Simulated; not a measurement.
# AsF2 (quartet): correlated methods under varied settings at a displaced geometry (v1)

Aim: run AsF2 (quartet) at one geometry under a spread of methods and options, and see what each costs and gives.

The runs use an electronic-structure code, Gaussian basis; the settings change from run to run.

27 further runs of the same task are left out: 2 for a known fault of the program, 13 that didn't finish, 12 set aside as unsound or not needed. Runs told in other sessions of the task aren't counted.

## 1. The system

The geometry is a PBE0/def2-TZVP stationary point (not a proven minimum) with its atoms shifted at random (size 0.040 Å). No spin-orbit coupling is included. The filled d shell of As may be among the frozen orbitals whatever the setting's name suggests.

3 atoms, charge 0, spin multiplicity 4.

Atoms are counted from 1 here; the program's logs count them from 0.

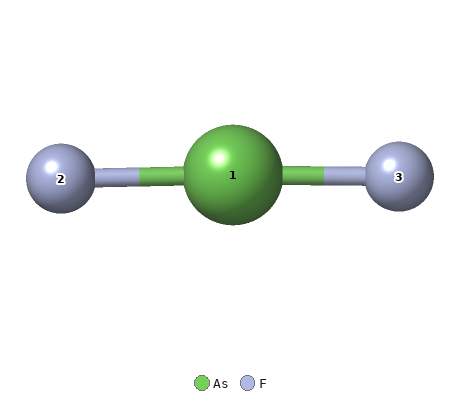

The structure; arsenic green, fluorine light blue; atoms are numbered from 1 in the order of the file.

## 2. MP2 on ROHF/cc-pVDZ

in.yaml reads:

```yaml
crystal:
  periodic: [false, false, false]
  atoms:
    - {symbol: As, position_ang: [-0.015433, -0.009008, 0.021640]}
    - {symbol: F, position_ang: [-0.016266, -0.025151, -1.789513]}
    - {symbol: F, position_ang: [0.031698, 0.034159, 1.767873]}
basis:
  gaussian: {orbitals: cc-pVDZ}
magnetization: {spin_polarized: false, initial_magnetization: 3}
correlation: {method: mp2, electrons: valence}
```

Run with:

```sh
> dft run in.yaml --threads 1 --pin off --events-out ev --progress --plain --max-ram 2393MiB
```

Output:

```text
Functional definition: HF
  name "HF"
  cite "Fock, Z. Phys. 61, 126 (1930) doi:10.1007/BF01340294"
  parent pbe
  exchange = exact_x
  correlation = 0
587 factors; integrals over basis functions are off by at most 8.1e-4 eV
mean field evaluation 1: about -66202.0859 eV, gradient 2.6e1 eV
mean field evaluation 2: about -66202.1069 eV, gradient 2.6e1 eV
mean field evaluation 4: about -66203.8731 eV, gradient 2.8e0 eV
mean field evaluation 8: about -66203.9035 eV, gradient 4.6e-1 eV
mean field evaluation 16: about -66203.9042 eV, gradient 1.5e-6 eV
mean field -66203.90421660 eV, -2432.9486053420 hartree, gradient 1.5e-6 eV, S^2 3.750000; 0 other end points of the search recorded, 0 dependent functions left out
mean field evaluation 32: about -66204.2450 eV, gradient 2.8e-4 eV
11 core orbitals not correlated: weight in the atoms' cores, before any rotation towards them, 1.000 or more for the frozen orbitals, at most 0.000 for the correlated occupied ones
reference -66203.90421660 eV, -2432.9486053420 hartree; 16, 13 occupied and 28, 31 virtual orbitals, 587 factors
second order -12.68681714 eV of doubles, -0.15721970 eV of singles
Total energy: -66216.74825344 eV, -2433.4206149898 hartree
```

Run time: 1.2 s. Hardware: 1 thread of Arm Neoverse V1, shared host.

## 3. CCSD/cc-pVDZ

in.yaml: that of step 2 with these lines changed.

```diff
@@ -7,4 +7,5 @@
 basis:
-  gaussian: {orbitals: cc-pVDZ}
+  gaussian: {orbitals: cc-pVDZ, fitting: {mean_field: def2-universal-jkfit}}
 magnetization: {spin_polarized: false, initial_magnetization: 3}
-correlation: {method: mp2, electrons: valence}
+hamiltonian: {xc: {name: PBE}}
+correlation: {method: ccsd, electrons: outside_noble_gas}
```

Launched as before.

Output:

```text
Functional definition: PBE
  name "PBE"
  cite "Perdew, Burke & Ernzerhof, Phys. Rev. Lett. 77, 3865 (1996) doi:10.1103/PhysRevLett.77.3865"
  parent pbe
  parameter kappa = 0.804
  parameter beta = 0.06672455060314922
  exchange = pbe_x(kappa = kappa, mu = beta*pi^2/3)
  correlation = pbe_c(beta = beta)
420 factors; integrals over basis functions are off by at most 1.9e-1 eV
mean field evaluation 1: about -66255.2655 eV, gradient 3.1e1 eV
mean field evaluation 2: about -66255.2613 eV, gradient 3.1e1 eV
mean field evaluation 4: about -66256.5546 eV, gradient 1.0e1 eV
mean field evaluation 8: about -66256.8192 eV, gradient 1.3e-2 eV
mean field evaluation 16: about -66252.0061 eV, gradient 2.9e1 eV
mean field -66256.81916317 eV, -2434.8931937616 hartree, gradient 9.2e-6 eV, S^2 3.750000; 0 other end points of the search recorded, 0 dependent functions left out
16 core orbitals not correlated: weight in the atoms' cores, before any rotation towards them, 0.996 or more for the frozen orbitals, at most 0.002 for the correlated occupied ones
reference -66202.59547891 eV, -2432.9005101192 hartree; 11, 8 occupied and 28, 31 virtual orbitals, 420 factors
second order -13.28332731 eV of doubles, -1.02650358 eV of singles
cycle   1  -12.90256644 eV  change     1.4e0 eV  update   1.5e-1
cycle   2  -13.47787838 eV  change   -5.8e-1 eV  update   8.1e-2
cycle   3  -13.59010162 eV  change   -1.1e-1 eV  update   9.6e-3
cycle   4  -13.60089994 eV  change   -1.1e-2 eV  update   4.5e-3
cycle   5  -13.60226107 eV  change   -1.4e-3 eV  update   1.7e-3
cycle   6  -13.60308392 eV  change   -8.2e-4 eV  update   6.1e-4
cycle   7  -13.60309627 eV  change   -1.2e-5 eV  update   1.7e-4
cycle   8  -13.60310423 eV  change   -8.0e-6 eV  update   5.8e-5
cycle   9  -13.60313789 eV  change   -3.4e-5 eV  update   2.9e-5
cycle  10  -13.60312902 eV  change    8.9e-6 eV  update   1.9e-5
Total energy: -66216.19860794 eV, -2433.4004158902 hartree
```

Wall time 2.3 s (1 thread of Arm Neoverse V1, shared host).

From the report: correlation -13.6031 eV; T1 0.026; largest double amplitude 0.06. The orbitals are Kohn-Sham ones, so correlation energy and T1 don't compare with those on Hartree-Fock orbitals.

## 4. MP2 on ROHF/cc-pVDZ

in.yaml reads:

```yaml
crystal:
  periodic: [false, false, false]
  atoms:
    - {symbol: As, position_ang: [-0.015433, -0.009008, 0.021640]}
    - {symbol: F, position_ang: [-0.016266, -0.025151, -1.789513]}
    - {symbol: F, position_ang: [0.031698, 0.034159, 1.767873]}
basis:
  gaussian: {orbitals: cc-pVDZ}
magnetization: {spin_polarized: false, initial_magnetization: 3}
correlation: {method: mp2, electrons: outside_noble_gas}
```

Launched as before.

Output:

```text
Functional definition: HF
  name "HF"
  cite "Fock, Z. Phys. 61, 126 (1930) doi:10.1007/BF01340294"
  parent pbe
  exchange = exact_x
  correlation = 0
587 factors; integrals over basis functions are off by at most 8.1e-4 eV
mean field evaluation 1: about -66202.0859 eV, gradient 2.6e1 eV
mean field evaluation 2: about -66202.1069 eV, gradient 2.6e1 eV
mean field evaluation 4: about -66203.8731 eV, gradient 2.8e0 eV
mean field evaluation 8: about -66203.9035 eV, gradient 4.6e-1 eV
mean field evaluation 16: about -66203.9042 eV, gradient 1.5e-6 eV
mean field -66203.90421660 eV, -2432.9486053420 hartree, gradient 1.5e-6 eV, S^2 3.750000; 0 other end points of the search recorded, 0 dependent functions left out
mean field evaluation 32: about -66204.2450 eV, gradient 2.8e-4 eV
16 core orbitals not correlated: weight in the atoms' cores, before any rotation towards them, 0.997 or more for the frozen orbitals, at most 0.002 for the correlated occupied ones
reference -66203.90421660 eV, -2432.9486053420 hartree; 11, 8 occupied and 28, 31 virtual orbitals, 587 factors
second order -12.27178616 eV of doubles, -0.14367958 eV of singles
Total energy: -66216.31968234 eV, -2433.4048652926 hartree
```

Run time: 1.1 s. Hardware: 1 thread of Arm Neoverse V1, shared host.

## 5. MRCISD+Q(relaxed)(9,6)/STO-3G

in.yaml: that of step 4 with these lines changed.

```diff
@@ -7,4 +7,5 @@
 basis:
-  gaussian: {orbitals: cc-pVDZ}
+  gaussian: {orbitals: STO-3G, fitting: {mean_field: def2-universal-jkfit}}
 magnetization: {spin_polarized: false, initial_magnetization: 3}
-correlation: {method: mp2, electrons: outside_noble_gas}
+correlation: {method: fic_mrcisd_q_relaxed, electrons: outside_noble_gas, active_space: {window: {electrons: 9, orbitals: 6}}}
+accuracy: high
```

Launched as before.

Output:

```text
Functional definition: HF
  name "HF"
  cite "Fock, Z. Phys. 61, 126 (1930) doi:10.1007/BF01340294"
  parent pbe
  exchange = exact_x
  correlation = 0
420 factors; integrals over basis functions are off by at most 1.7e-2 eV
mean field evaluation 1: about -65447.8031 eV, gradient 1.4e1 eV
mean field evaluation 2: about -65448.9111 eV, gradient 4.2e0 eV
mean field evaluation 4: about -65449.1628 eV, gradient 1.0e0 eV
mean field evaluation 8: about -65449.2056 eV, gradient 5.2e-3 eV
mean field -65449.20557261 eV, -2405.2139417284 hartree, gradient 1.4e-8 eV, S^2 3.750000; 0 other end points of the search recorded, 0 dependent functions left out
reference -65449.20557261 eV, -2405.2139417284 hartree; 27, 24 occupied and 1, 4 virtual orbitals, 420 factors
state -65449.58055195 eV, -2405.2277219652 hartree
contracted CI cycle   1: correlation -0.00000000 eV, -0.0000000000 hartree, residual 7.67e0 eV
contracted CI cycle   2: correlation -1.49030674 eV, -0.0547677625 hartree, residual 2.25e0 eV
contracted CI cycle   3: correlation -1.66248812 eV, -0.0610953114 hartree, residual 1.11e0 eV
contracted CI cycle   4: correlation -1.69013172 eV, -0.0621111951 hartree, residual 5.32e-1 eV
contracted CI cycle   5: correlation -1.69761037 eV, -0.0623860305 hartree, residual 2.43e-1 eV
contracted CI cycle   6: correlation -1.69893902 eV, -0.0624348573 hartree, residual 1.20e-1 eV
contracted CI cycle   7: correlation -1.69923355 eV, -0.0624456811 hartree, residual 4.35e-2 eV
contracted CI cycle   8: correlation -1.69928664 eV, -0.0624476323 hartree, residual 1.65e-2 eV
contracted CI cycle   9: correlation -1.69929353 eV, -0.0624478855 hartree, residual 6.02e-3 eV
contracted CI cycle  10: correlation -1.69929462 eV, -0.0624479254 hartree, residual 2.71e-3 eV
contracted CI cycle  11: correlation -1.69929487 eV, -0.0624479347 hartree, residual 1.35e-3 eV
contracted CI cycle  12: correlation -1.69929493 eV, -0.0624479367 hartree, residual 7.08e-4 eV
contracted CI cycle  13: correlation -1.69929494 eV, -0.0624479373 hartree, residual 3.87e-4 eV
contracted CI cycle  14: correlation -1.69929495 eV, -0.0624479375 hartree, residual 2.10e-4 eV
contracted CI cycle  15: correlation -1.69929495 eV, -0.0624479375 hartree, residual 1.41e-4 eV
contracted CI cycle  16: correlation -1.69929495 eV, -0.0624479375 hartree, residual 7.46e-5 eV
contracted CI cycle  17: correlation -1.69929495 eV, -0.0624479375 hartree, residual 3.03e-5 eV
contracted CI cycle  18: correlation -1.69929495 eV, -0.0624479375 hartree, residual 1.39e-5 eV
contracted CI cycle  19: correlation -1.69929495 eV, -0.0624479375 hartree, residual 7.14e-6 eV
contracted CI cycle  20: correlation -1.69929495 eV, -0.0624479375 hartree, residual 3.05e-6 eV
state -65449.58055195 eV, -2405.2277219652 hartree; corrected -65451.39771794 eV, -2405.2945015837 hartree
Total energy: -65451.39771794 eV, -2405.2945015837 hartree
```

It took 1.4 s on 1 thread of Arm Neoverse V1, shared host.

From the report: 12 determinants; active occupations 1.99, 1.99, 1.98, 1.02, 1.01, 1.01.

## 6. CCSD/6-31G*

in.yaml reads:

```yaml
crystal:
  periodic: [false, false, false]
  atoms:
    - {symbol: As, position_ang: [-0.015433, -0.009008, 0.021640]}
    - {symbol: F, position_ang: [-0.016266, -0.025151, -1.789513]}
    - {symbol: F, position_ang: [0.031698, 0.034159, 1.767873]}
basis:
  gaussian: {orbitals: "6-31G*", point_charges: [{charge: 0.50, position_ang: [4.089, -0.217, -0.428]}]}
magnetization: {spin_polarized: true, initial_magnetization: 3}
hamiltonian: {xc: {name: B3LYP}}
correlation: {method: ccsd, electrons: outside_noble_gas, diis_vectors: 2}
output: {forces: true}
```

Launched as before.

Output:

```text
Functional definition: B3LYP
  name "B3LYP"
  cite "Stephens, Devlin, Chabalowski & Frisch, J. Phys. Chem. 98, 11623 (1994) doi:10.1021/j100096a001"
  cite "Becke, Phys. Rev. A 38, 3098 (1988) doi:10.1103/PhysRevA.38.3098"
  cite "Lee, Yang & Parr, Phys. Rev. B 37, 785 (1988) doi:10.1103/PhysRevB.37.785"
  cite "Vosko, Wilk & Nusair, Can. J. Phys. 58, 1200 (1980) doi:10.1139/p80-159"
  parameter a0 = 0.2
  parameter ax = 0.72
  parameter ac = 0.81
  exchange = (1 - a0 - ax)*slater_x + ax*b88_x + a0*exact_x
  correlation = (1 - ac)*vwn_rpa_c + ac*lyp_c
581 factors; integrals over basis functions are off by at most 6.3e-4 eV
mean field evaluation 1: about -66263.3108 eV, gradient 2.1e1 eV
mean field evaluation 2: about -66263.3192 eV, gradient 2.1e1 eV
mean field evaluation 4: about -66264.5147 eV, gradient 2.7e0 eV
mean field evaluation 8: about -66264.5411 eV, gradient 2.5e-1 eV
mean field evaluation 16: about -66264.5415 eV, gradient 7.8e-5 eV
mean field -66264.54146093 eV, -2435.1769829696 hartree, gradient 6.8e-6 eV, S^2 3.756566; 0 other end points of the search recorded, 0 dependent functions left out
16 core orbitals not correlated: weight in the atoms' cores, before any rotation towards them, 0.997 or more for the frozen orbitals, at most 0.002 for the correlated occupied ones
reference -66195.66408594 eV, -2432.6457861256 hartree; 11, 8 occupied and 38, 41 virtual orbitals, 581 factors
second order -12.11108773 eV of doubles, -0.64405268 eV of singles
cycle   1  -11.71901059 eV  change     1.0e0 eV  update   1.3e-1
cycle   2  -12.19330998 eV  change   -4.7e-1 eV  update   6.4e-2
cycle   3  -12.28931306 eV  change   -9.6e-2 eV  update   1.0e-2
cycle   4  -12.29282694 eV  change   -3.5e-3 eV  update   4.1e-3
cycle   5  -12.29889392 eV  change   -6.1e-3 eV  update   1.8e-3
cycle   6  -12.29656250 eV  change    2.3e-3 eV  update   7.2e-4
cycle   7  -12.29646402 eV  change    9.8e-5 eV  update   3.2e-4
cycle   8  -12.29592911 eV  change    5.3e-4 eV  update   1.2e-4
cycle   9  -12.29588989 eV  change    3.9e-5 eV  update   7.1e-5
cycle  10  -12.29579120 eV  change    9.9e-5 eV  update   3.8e-5
cycle  11  -12.29579193 eV  change   -7.2e-7 eV  update   2.1e-5
cycle  12  -12.29577789 eV  change    1.4e-5 eV  update   1.1e-5
cycle  13  -12.29578850 eV  change   -1.1e-5 eV  update   5.5e-6
cycle  14  -12.29578685 eV  change    1.6e-6 eV  update   3.5e-6
cycle  15  -12.29578968 eV  change   -2.8e-6 eV  update   2.2e-6
cycle  16  -12.29578897 eV  change    7.1e-7 eV  update   1.4e-6
the calculation of the forces begins
Total energy: -66207.95987491 eV, -2433.0976480359 hartree
Atom 0 at    -0.015433    -0.009008     0.021640 Å, force    -0.186875     0.053626    -1.058776 eV/Å
Atom 1 at    -0.016266    -0.025151    -1.789513 Å, force     0.076911    -0.042395    -0.152215 eV/Å
Atom 2 at     0.031698     0.034159     1.767873 Å, force     0.092486    -0.011134     1.221554 eV/Å
Dipole moment:    -0.081589    -0.005543     0.038252 e Å
```

Run time: 13 s. Hardware: 1 thread of Arm Neoverse V1, shared host.

From the report: ⟨S²⟩ of the determinant 3.757 (pure quartet: 3.75); correlation -12.2958 eV; T1 0.020; largest double amplitude 0.05. The orbitals are Kohn-Sham ones, so correlation energy and T1 don't compare with those on Hartree-Fock orbitals.

## 7. BCCD(T) on ROHF/STO-3G

in.yaml reads:

```yaml
crystal:
  periodic: [false, false, false]
  atoms:
    - {symbol: As, position_ang: [-0.015433, -0.009008, 0.021640]}
    - {symbol: F, position_ang: [-0.016266, -0.025151, -1.789513]}
    - {symbol: F, position_ang: [0.031698, 0.034159, 1.767873]}
basis:
  gaussian: {orbitals: STO-3G}
magnetization: {spin_polarized: false, initial_magnetization: 3}
correlation: {method: bccd_t, electrons: all}
output: {forces: true}
```

The command is unchanged.

Output:

```text
Functional definition: HF
  name "HF"
  cite "Fock, Z. Phys. 61, 126 (1930) doi:10.1007/BF01340294"
  parent pbe
  exchange = exact_x
  correlation = 0
322 factors; integrals over basis functions are off by at most 3.1e-5 eV
mean field evaluation 1: about -65447.6651 eV, gradient 1.4e1 eV
mean field evaluation 2: about -65447.7802 eV, gradient 1.4e1 eV
mean field evaluation 4: about -65449.1168 eV, gradient 1.9e0 eV
mean field evaluation 8: about -65449.1977 eV, gradient 2.1e-1 eV
mean field evaluation 16: about -65447.6691 eV, gradient 1.4e1 eV
mean field evaluation 32: about -65446.4245 eV, gradient 3.2e0 eV
mean field evaluation 64: about -65446.5359 eV, gradient 2.9e0 eV
mean field -65449.19731055 eV, -2405.2136381034 hartree, gradient 2.7e-6 eV, S^2 3.750000; 1 other end points of the search recorded, 0 dependent functions left out
determinant -65449.19731055 eV, -2405.2136381034 hartree, with singles and doubles -65451.17536333 eV, -2405.2863302022 hartree
determinant -65446.66037003 eV, -2405.1204072591 hartree, with singles and doubles -65448.07273674 eV, -2405.1723107782 hartree
reference -65449.19731055 eV, -2405.2136381034 hartree; 27, 24 occupied and 1, 4 virtual orbitals, 322 factors
second order -1.32052645 eV of doubles, -0.18121324 eV of singles
cycle   1  -1.94961118 eV  change    2.8e-2 eV  update   2.2e-2
cycle   2  -1.94468586 eV  change    4.9e-3 eV  update   8.9e-3
cycle   3  -1.93474312 eV  change    9.9e-3 eV  update   5.2e-3
cycle   4  -1.93197488 eV  change    2.8e-3 eV  update   2.6e-3
cycle   5  -1.93357664 eV  change   -1.6e-3 eV  update   1.1e-3
cycle   6  -1.93378064 eV  change   -2.0e-4 eV  update   5.0e-4
cycle   7  -1.93413625 eV  change   -3.6e-4 eV  update   2.1e-4
cycle   8  -1.93400910 eV  change    1.3e-4 eV  update   7.8e-5
cycle   9  -1.93400488 eV  change    4.2e-6 eV  update   2.7e-5
cycle  10  -1.93401596 eV  change   -1.1e-5 eV  update   1.3e-5
cycle  11  -1.93402078 eV  change   -4.8e-6 eV  update   4.8e-6
cycle  12  -1.93402091 eV  change   -1.4e-7 eV  update   1.9e-6
cycle  13  -1.93402128 eV  change   -3.7e-7 eV  update   1.0e-6
perturbative correction -0.17195523 eV, -0.0063192383 hartree
the calculation of the forces begins
Total energy: -65451.30328707 eV, -2405.2910313129 hartree
Atom 0 at    -0.015433    -0.009008     0.021640 Å, force     0.066021     0.034600    -0.548264 eV/Å
Atom 1 at    -0.016266    -0.025151    -1.789513 Å, force    -0.068381    -0.059137    -2.129291 eV/Å
Atom 2 at     0.031698     0.034159     1.767873 Å, force     0.002360     0.024538     2.677556 eV/Å
Dipole moment:    -0.007440    -0.004324     0.012617 e Å
```

Wall time 7 s (1 thread of Arm Neoverse V1, shared host).

From the report: correlation -2.1060 eV; largest double amplitude 0.12.

## 8. BCCD on UHF/cc-pVDZ

in.yaml reads:

```yaml
crystal:
  periodic: [false, false, false]
  atoms:
    - {symbol: As, position_ang: [-0.015433, -0.009008, 0.021640]}
    - {symbol: F, position_ang: [-0.016266, -0.025151, -1.789513]}
    - {symbol: F, position_ang: [0.031698, 0.034159, 1.767873]}
basis:
  gaussian: {orbitals: cc-pVDZ}
magnetization: {spin_polarized: true, initial_magnetization: 3}
correlation: {method: bccd, electrons: outside_noble_gas}
```

Same command.

Output:

```text
Functional definition: HF
  name "HF"
  cite "Fock, Z. Phys. 61, 126 (1930) doi:10.1007/BF01340294"
  parent pbe
  exchange = exact_x
  correlation = 0
587 factors; integrals over basis functions are off by at most 8.1e-4 eV
mean field evaluation 1: about -66202.5790 eV, gradient 1.8e1 eV
mean field evaluation 2: about -66202.6068 eV, gradient 1.8e1 eV
mean field evaluation 4: about -66204.1826 eV, gradient 2.6e0 eV
mean field evaluation 8: about -66204.2426 eV, gradient 3.0e-1 eV
mean field evaluation 16: about -66204.2450 eV, gradient 2.4e-6 eV
mean field -66204.24501837 eV, -2432.9611295760 hartree, gradient 2.6e-6 eV, S^2 3.788061; 0 other end points of the search recorded, 0 dependent functions left out
16 core orbitals not correlated: weight in the atoms' cores, before any rotation towards them, 0.997 or more for the frozen orbitals, at most 0.002 for the correlated occupied ones
reference -66204.24501837 eV, -2432.9611295760 hartree; 11, 8 occupied and 28, 31 virtual orbitals, 587 factors
second order -11.93023840 eV of doubles, -0.00000000 eV of singles
cycle   1  -11.91493541 eV  change    1.5e-2 eV  update   9.4e-2
cycle   2  -12.21328596 eV  change   -3.0e-1 eV  update   3.2e-2
cycle   3  -12.29664270 eV  change   -8.3e-2 eV  update   2.2e-2
cycle   4  -12.27536558 eV  change    2.1e-2 eV  update   7.1e-3
cycle   5  -12.26642083 eV  change    8.9e-3 eV  update   3.0e-3
cycle   6  -12.26599099 eV  change    4.3e-4 eV  update   1.2e-3
cycle   7  -12.26597390 eV  change    1.7e-5 eV  update   7.4e-4
cycle   8  -12.26580813 eV  change    1.7e-4 eV  update   3.3e-4
cycle   9  -12.26585498 eV  change   -4.7e-5 eV  update   1.5e-4
cycle  10  -12.26586132 eV  change   -6.3e-6 eV  update   5.5e-5
cycle  11  -12.26587297 eV  change   -1.2e-5 eV  update   2.8e-5
cycle  12  -12.26589035 eV  change   -1.7e-5 eV  update   9.1e-6
cycle  13  -12.26589263 eV  change   -2.3e-6 eV  update   4.2e-6
Total energy: -66216.51091100 eV, -2433.4118928160 hartree
```

Wall time 2.2 s (1 thread of Arm Neoverse V1, shared host).

From the report: ⟨S²⟩ of the determinant 3.788 (pure quartet: 3.75); correlation -12.2659 eV; largest double amplitude 0.06.

(Part 1 of 2 ends here.)
